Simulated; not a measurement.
**CH2OSi2: single-point calculation**

- system: CH2OSi2
- method: RKS PBE0-D4/def2-TZVPP

The geometry comes from this level: PBE0-D4/def2-TZVP.

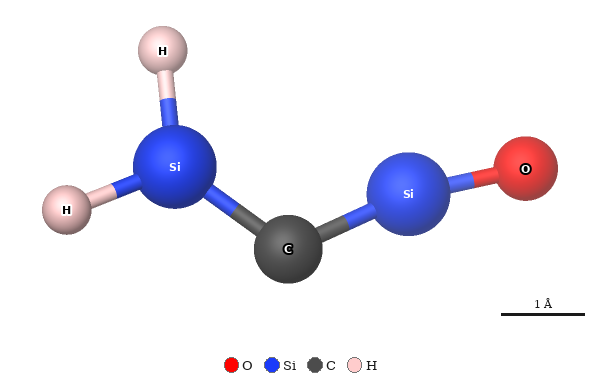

Fig. 1: The input geometry (ball-and-stick view, seen at a tilt). Bond lengths as drawn: C–Si 1.69 to 1.70 Å, H–Si 1.48 to 1.49 Å and O–Si 1.51 Å.

### Input file
```yaml
crystal:
  periodic: [false, false, false]
  atoms:
    - {symbol: O, position_ang: [0.780361, -3.035386, 0.418066]}
    - {symbol: Si, position_ang: [0.421992, -1.570880, 0.518442]}
    - {symbol: C, position_ang: [0.055060, 0.014019, 0.980830]}
    - {symbol: Si, position_ang: [-0.295579, 1.125297, -0.259769]}
    - {symbol: H, position_ang: [-0.335957, 0.936363, -1.733623]}
    - {symbol: H, position_ang: [-0.625874, 2.530591, 0.076053]}
basis:
  gaussian: {orbitals: def2-TZVPP}
hamiltonian: {xc: pbe0, dispersion: d4}
output: {orbitals: {seedname: orbitals}}
```

Machine: 2 threads of Arm Neoverse V2, 23 GiB of memory available, shared host.

Command:
```bash
dft run in.yaml --threads 2 --pin off --events-out ev --progress --plain --max-ram 4352MiB
```

### Log
```
Functional definition: PBE0
  name "PBE0"
  cite "Adamo & Barone, J. Chem. Phys. 110, 6158 (1999) doi:10.1063/1.478522"
  cite "Perdew, Burke & Ernzerhof, Phys. Rev. Lett. 77, 3865 (1996) doi:10.1103/PhysRevLett.77.3865"
  parent pbe
  parameter a = 0.25
  parameter kappa = 0.804
  parameter beta = 0.06672455060314922
  exchange = (1 - a)*pbe_x(kappa = kappa, mu = beta*pi^2/3) + a*exact_x
  correlation = pbe_c(beta = beta)
1031 factors; their error is unknown
mean field evaluation 1: about -18845.8287 eV, gradient 8.3e1 eV
mean field evaluation 2: about -18789.4156 eV, gradient 1.6e2 eV
mean field evaluation 4: about -18858.4231 eV, gradient 2.8e1 eV
mean field evaluation 8: about -18860.3329 eV, gradient 1.1e-1 eV
mean field evaluation 16: about -18860.3729 eV, gradient 5.5e-5 eV
mean field -18860.37292634 eV, -693.1059210230 hartree, gradient 5.8e-5 eV, S^2 0.000000; 0 other end points of the search recorded, 0 dependent functions left out
reference -18860.37295669 eV, -693.1059221383 hartree; 22, 22 occupied and 152, 152 virtual orbitals, 1031 factors
Total energy: -18860.50834305 eV, -693.1108974954 hartree
```

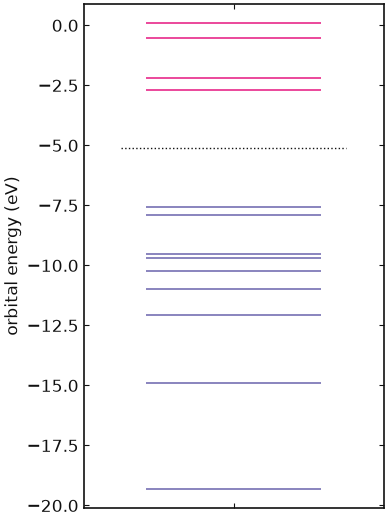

Fig. 2: Orbital energies near the frontier; the dotted line parts filled from empty levels, and levels within 0.02 eV of each other stand side by side. Highest filled −7.56 eV, lowest empty −2.68 eV, 4.88 eV apart.

### Results in brief

- outcome: converged
- total energy: −18860.5083 eV
- mean-field energy: −18860.3730 eV
- dispersion energy: −0.1354 eV
- SCF solution under orbital rotations: stable
- HOMO: −7.56 eV
- LUMO: −2.68 eV
- wall time: 2.3 s (CPU time 4.4 s)
- peak memory: 0.35 GiB
